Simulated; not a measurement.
# MgGeP2: single-point calculation

System: MgGeP2 (8 atoms in the cell).
Method: DFT r2SCAN, scalar-relativistic, plane waves, PAW, no spin polarisation.

The structure derives from a Materials Project entry. Figures and captions count atoms from 1; the log counts them from 0 in places.

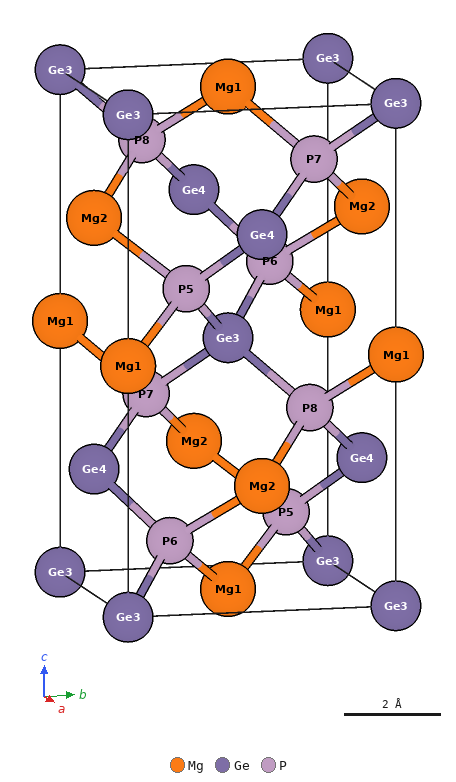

Figure 1. The structure as given in the input (ball-and-stick view of the cell 2 times as large as that of the calculation, set on its symmetry axes, seen slightly off an axis; atoms are numbered from 1 in the order of the input).

The input:
```yaml
crystal:
  lattice:
    - [5.7592835372, 0.0, 0.0]
    - [0.0, 5.7592835372, 0.0]
    - [-2.8796417686, -2.8796417686, 5.3120331278]
  atoms:
    - { symbol: Mg, position: [0.5, 0.5, 0.0] }
    - { symbol: Mg, position: [0.75, 0.25, 0.5] }
    - { symbol: Ge, position: [0.0, 0.0, 0.0] }
    - { symbol: Ge, position: [0.25, 0.75, 0.5] }
    - { symbol: P, position: [0.90543686, 0.875, 0.25] }
    - { symbol: P, position: [0.34456314, 0.375, 0.25] }
    - { symbol: P, position: [0.625, 0.09456314, 0.75] }
    - { symbol: P, position: [0.125, 0.65543686, 0.75] }
basis:
  ecutwfc: 500
  fft_grid_basis: typed
kpoints:
  mp_grid: { grid: [8, 8, 8] }
hamiltonian:
  xc: r2scan
  pseudopotentials: { kind: paw }
scf:
  occupations: { method: gaussian, width: 0.05 }
output:
  forces: true
  stress: true
  eigenvalues: true
  bader: true
  write_density: true
  volumetric_format: npy
```

Hardware: 2 threads of Arm Neoverse N1, 98 GiB of memory available, shared host.

Command:
```bash
dft run input.yaml --threads 2 --pin off --max-ram 4096MiB --backend cpu --events-out ev --progress --plain --runs-dir out
```

Output:
```
Engine: dft, aarch64-unknown-linux-gnu
Pseudopotentials: kind: paw
Pseudopotential: Mg, paw, valence charge 10, recommended cutoff 500 eV (meta_gga), Mg.paw
Pseudopotential: Ge, paw, valence charge 14, recommended cutoff 500 eV (meta_gga), Ge.paw
Pseudopotential: P, paw, valence charge 5, recommended cutoff 500 eV (meta_gga), P.paw
Functional definition: r2SCAN
  parameter k0 = 0.174
  parameter k1 = 0.065
  parameter a1 = 4.9479
  exchange = r2scan_x(k0 = k0, k1 = k1, a1 = a1)
  correlation = r2scan_c
Crystal: 8 atoms, lattice volume = 176.197 Å³
Basis set: ecut = 500 eV, 4475 PW (Γ), exchange–correlation on 180×180×200 points (64 copies of the dense FFT grid, shifted against one another)
Bands: 42, of which v1, the nominal top of the filled ones, is band 34 counted from 1 (33 counted from 0)
Symmetry: 8 space group operations
Space group: I-42d (ITA 122), of the structure as read, at distance tolerance 5.6e-5 Å
k-points: 59 of 512 (time reversal used)
Non-local potential: Mg, projectors of the file, l = 0: 3, l = 1: 2, l = 2: 1
Non-local potential: Ge, projectors of the file, l = 0: 2, l = 1: 2, l = 2: 3, l = 3: 1
Non-local potential: P, projectors of the file, l = 0: 2, l = 1: 2, l = 2: 2
PAW form: soft (Blöchl's): semilocal exchange-correlation on the pseudo side does not see the compensation charge
PAW frozen core: Mg, regenerated for the run's functional (the file was generated under x = pbe(κ = 0.804, μ = 0.2195149727645171), c = pbe(β = 0.06672455060314922))
PAW frozen core: Ge, regenerated for the run's functional (the file was generated under x = pbe(κ = 0.804, μ = 0.2195149727645171), c = pbe(β = 0.06672455060314922))
PAW frozen core: P, regenerated for the run's functional (the file was generated under x = pbe(κ = 0.804, μ = 0.2195149727645171), c = pbe(β = 0.06672455060314922))
PAW one-centre angular grid: Mg, 302 points (default); XC on 224 Gauss nodes
PAW one-centre angular grid: Ge, 590 points (default); XC on 160 Gauss nodes
PAW one-centre angular grid: P, 302 points (default); XC on 160 Gauss nodes
Initial density: superposition of atomic densities (neutral atoms: chi_scale 0, normalization atom), corrected by the library's trained network
Initial wavefunctions: pseudopotential atomic-orbital guess
Functional: x = r2scan, c = r2scan; τ floored in thin density (d = 2e-4 eV/Å³)
SCF iter   1: F=—  HF=-15498.423180 eV  |F-HF|=—  |Δ(HF+E_count)|=         —  Δρ=5.59e-3  dr2=2.29e-2  dr2_τ=2.82e-2  ethr=1.77e-3  ⟨swp⟩=7.9  Hψ=11208  notcnv=0  defer=11
preconditioner: auto → Resta (q_TF=auto, 2.328 Å⁻¹)  ε∞=4.1  [insulator: Δε(μ)=1.703 eV  Ē_g=8.962 eV  σ=0.050 eV  W_gap=1.00  n_scr=34 (ndim 8)  ℏωp=15.8 eV  f_vac=0.003  D(μ)=0.00/eV (n_scr^D=0)  ε∞_Penn≈4.1]
SCF iter   2: F=—  HF=-15498.494113 eV  |F-HF|=—  |Δ(HF+E_count)|=   7.09e-2  Δρ=2.43e-3  dr2=5.65e-3  dr2_τ=1.65e-4  ethr=3.37e-5  ⟨swp⟩=2.8  Hψ=5458  notcnv=0  defer=158
SCF iter   3: F=—  HF=-15498.495033 eV  |F-HF|=—  |Δ(HF+E_count)|=   9.20e-4  Δρ=1.21e-3  dr2=1.68e-3  dr2_τ=2.84e-5  ethr=8.30e-6  ⟨swp⟩=2.3  Hψ=4226  notcnv=0  defer=99
automatic band count: iteration 3 solves 41 bands in place of 42: the levels show a gap, and the empty bands left out lie too high to hold charge; the band table lists the bands solved (type scf.n_extra_bands for more)
SCF iter   4: F=—  HF=-15498.495386 eV  |F-HF|=—  |Δ(HF+E_count)|=   3.53e-4  Δρ=2.42e-4  dr2=1.24e-4  dr2_τ=2.88e-6  ethr=2.47e-6  ⟨swp⟩=2.2  Hψ=3466  notcnv=0  defer=99
SCF iter   5: F=—  HF=-15498.495378 eV  |F-HF|=—  |Δ(HF+E_count)|=   8.26e-6  Δρ=5.27e-5  dr2=6.18e-6  dr2_τ=2.54e-7  ethr=1.82e-7  ⟨swp⟩=2.0  Hψ=3830  notcnv=0  defer=99
SCF iter   6: F=—  HF=-15498.495337 eV  |F-HF|=—  |Δ(HF+E_count)|=   4.06e-5  Δρ=1.42e-5  dr2=3.59e-7  dr2_τ=3.25e-8  ethr=9.09e-9  ⟨swp⟩=2.6  Hψ=4396  notcnv=0  defer=99
SCF iter   7: F=-15498.495337 eV  HF=-15498.495337 eV  |F-HF|=9.90e-9  |Δ(HF+E_count)|=   9.16e-8  Δρ=3.57e-6  dr2=2.89e-8  dr2_τ=5.72e-10  ethr=1.47e-10  ⟨swp⟩=10.3  Hψ=11022  notcnv=0
SCF 1 converged in 7 iterations: F = -15498.495337 eV  dr2 = 2.89e-8
  greatest PAW one-centre occupation: 1.000 electrons in one spin orbital (limit 2), on the Mg atom at site 1 (counted from 0), in its partial waves of l = 0
```

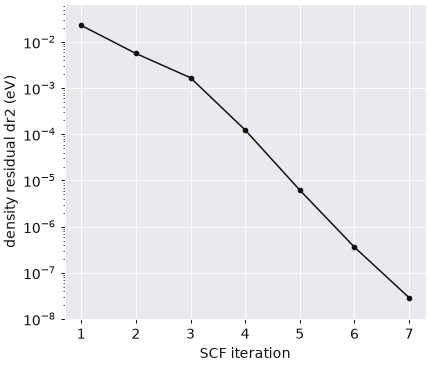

Figure 2. Convergence of the self-consistent field: density residual dr2 against the SCF iteration. The residual falls at every step.

```
SCF converged after 7 iterations
Free energy (F): -15498.495337 eV
Harris-Foulkes:  -15498.495337 eV  (|F-HF|=9.90e-9)
Internal energy: -15498.495337 eV  (E = F + TS)
E sigma→0 (E₀):  -15498.495337 eV
Fermi energy:    6.440439 eV
--- Per-component energies (eV) ---
  E_band       = -1108.542543
  E_kinetic    = 652.465874
  E_local      = -9164.026733  (includes V_loc(G=0)·N_el)
  E_nonlocal   = 1167.912690
  E_hartree    = 3728.998480
  E_xc         = -426.174317
  E_vxc        = -474.559693  (∫ρ·V_xc dr)
  E_paw        = -6966.153201  (= ΣΔE_a)
  E_vpaw       = -772.548405  (= ΣTr[D̂ρ^β])
  E_aug_tail   = 0.000029  (compensation charges beyond the density's cutoff)
  E_vtau       = 24.221379  (kinetic-family band-sum trace: ∫τ·v_τ [+ j·A + Jᵃ·Aᵃ] dr)
  E_ewald      = -4488.930842
  E_core_change = -2.587316  (= ΣΔE_core)
  E_smearing   = -0.000000  (= −TS)
  E_closure    = -0.000000  (closes the sum)
  Σ components = -15498.495337   (vs F -15498.495337, Δ=0.00e0)
--- Forces (eV/Å), atoms counted from 1 ---
  atom   1  Mg    -0.00000000    -0.00000000     0.00000000
  atom   2  Mg    -0.00000000     0.00000000     0.00000000
  atom   3  Ge     0.00000000     0.00000000     0.00000000
  atom   4  Ge     0.00000000    -0.00000000     0.00000000
  atom   5  P     -0.00669277     0.00000000     0.00000000
  atom   6  P      0.00669277     0.00000000     0.00000000
  atom   7  P      0.00000000     0.00669277     0.00000000
  atom   8  P      0.00000000    -0.00669277     0.00000000
  max |Σ_I F_I| component: 9.63e-17 eV/Å
--- Stress (GPa, compression-positive) ---
        0.134786       0.000000       0.000000
        0.000000       0.134786       0.000000
        0.000000       0.000000       0.061241
  P = ⅓ Tr σ = 0.1103 GPa (1.103 kbar)
--- Band table (eV; the first three rows and the last of 59) ---
  k-point 0: bands = ["-72.1453", "-72.1452", "-37.2759", "-37.2745", "-37.2346", "-37.2346", "-37.2338", "-37.2338", "-19.5439", "-19.5433", "-19.5433", "-19.5376", "-19.5329", "-19.5329", "-19.5041", "-19.5006", "-19.5001", "-19.4970", "-7.4207", "-4.2897", "-4.2897", "-4.1804", "-3.7089", "-0.0532", "1.4838", "1.4838", "1.8054", "2.3244", "2.6342", "3.6725", "3.6725", "5.3545", "5.3545", "5.5707", "7.3102", "7.8627", "8.0813", "9.5390", "9.5390", "9.6806", "10.8625"]
  k-point 1: bands = ["-72.1453", "-72.1453", "-37.2759", "-37.2746", "-37.2346", "-37.2346", "-37.2338", "-37.2338", "-19.5437", "-19.5435", "-19.5435", "-19.5378", "-19.5327", "-19.5327", "-19.5042", "-19.5009", "-19.4998", "-19.4969", "-7.3595", "-4.7034", "-4.3002", "-4.3002", "-3.1699", "-0.1935", "1.5659", "1.5659", "1.9977", "2.2142", "2.8241", "3.7132", "3.7132", "5.1568", "5.2196", "5.2196", "7.4909", "8.0879", "8.0966", "9.4131", "9.4131", "9.4350", "10.6607"]
  k-point 2: bands = ["-72.1453", "-72.1453", "-37.2757", "-37.2747", "-37.2346", "-37.2346", "-37.2338", "-37.2338", "-19.5440", "-19.5440", "-19.5430", "-19.5385", "-19.5322", "-19.5322", "-19.5041", "-19.5016", "-19.4991", "-19.4969", "-7.1770", "-5.3594", "-4.3250", "-4.3250", "-2.4766", "-0.5063", "1.7866", "1.7866", "2.1573", "2.4204", "3.1234", "3.7889", "3.7889", "4.3778", "4.9397", "4.9397", "7.9266", "7.9380", "8.0740", "8.7621", "8.7621", "9.6834", "10.1817"]
  k-point 58: bands = ["-72.1453", "-72.1453", "-37.2752", "-37.2752", "-37.2342", "-37.2342", "-37.2342", "-37.2342", "-19.5433", "-19.5433", "-19.5382", "-19.5382", "-19.5359", "-19.5359", "-19.5020", "-19.5020", "-19.4985", "-19.4985", "-6.2743", "-6.2743", "-4.5972", "-4.5972", "-1.4055", "-1.4055", "1.0249", "1.0249", "3.1757", "3.1757", "3.4475", "3.4475", "4.7121", "4.7121", "4.7289", "4.7289", "7.9132", "7.9132", "9.2318", "9.2318", "10.3179", "10.3179", "10.3240"]
--- Bader charges: 8 sites ---
  site symbol  charge [e]  shift [e]
     0     Mg      1.6177     0.0015
     1     Mg      1.6177     0.0015
     2     Ge      0.7831     0.0032
     3     Ge      0.7831     0.0032
     4      P     -1.2004     0.0008
     5      P     -1.2004     0.0008
     6      P     -1.2004     0.0008
     7      P     -1.2004     0.0008
  estimated error of the sums over rays = 4.9e-4 e
```

Results in brief:

```csv
quantity,value
outcome,converged
space group (tolerance 0.01 Å),I-42d (122)
electrons treated,68
free energy,−15498.4953 eV
Fermi energy,6.440 eV
gap on the k-point mesh,1.74 eV
pressure,0.11 GPa
largest force (length of the vector),0.007 eV/Å
wall time,2.5 min (CPU time 4.8 min)
peak memory,0.95 GiB
```
